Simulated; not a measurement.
# The band structure of ZnS

Wurtzite-2H (ZnS) in the hexagonal space group P6₃mc, a = 3.738 Å and c = 6.143 Å. The plot shows bands computed with PBE (a plane-wave cutoff of 1080 eV and 9 × 9 × 6 k-points). Dots are the computed points. Zero is the top of the valence band.

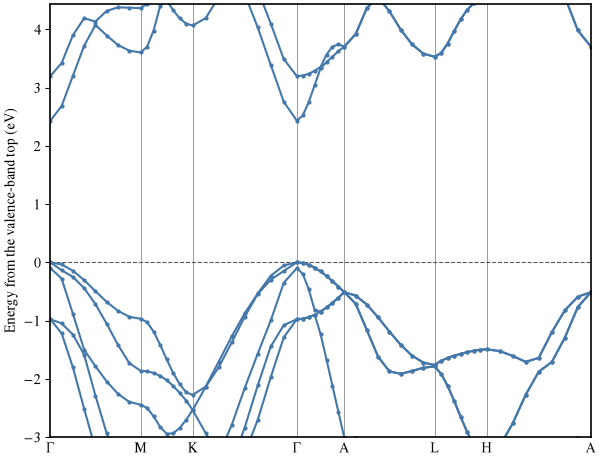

Both band edges lie at Γ on this path. The smallest gap on the path, 2.43 eV, is a vertical one to within 0.01 eV. Gaps from PBE tend to fall short of measured ones, often by a third or more.

| point | highest filled (eV) | lowest empty (eV) | difference (eV) |
| --- | --- | --- | --- |
| Γ | 0.00 | 2.43 | 2.43 |
| M | −0.97 | 3.60 | 4.57 |
| K | −2.28 | 4.07 | 6.34 |
| A | −0.51 | 3.70 | 4.22 |
| L | −1.76 | 3.53 | 5.29 |
| H | −1.49 | 4.53 | 6.03 |

Some of these levels lie outside the frame of the plot.

Measured cost of the runs behind these results (PBE, ZnS, 4 atoms, k-mesh 9×9×6, cutoff 1080 eV), all on 2 threads of Intel Xeon at 2.60GHz (Ice Lake), shared host:

| run | dense mesh | wall time |
| --- | --- | --- |
| SCF | – | 15 s |
| SCF, dense-mesh levels and bands, from a saved state | 18×18×10 | 71 s |
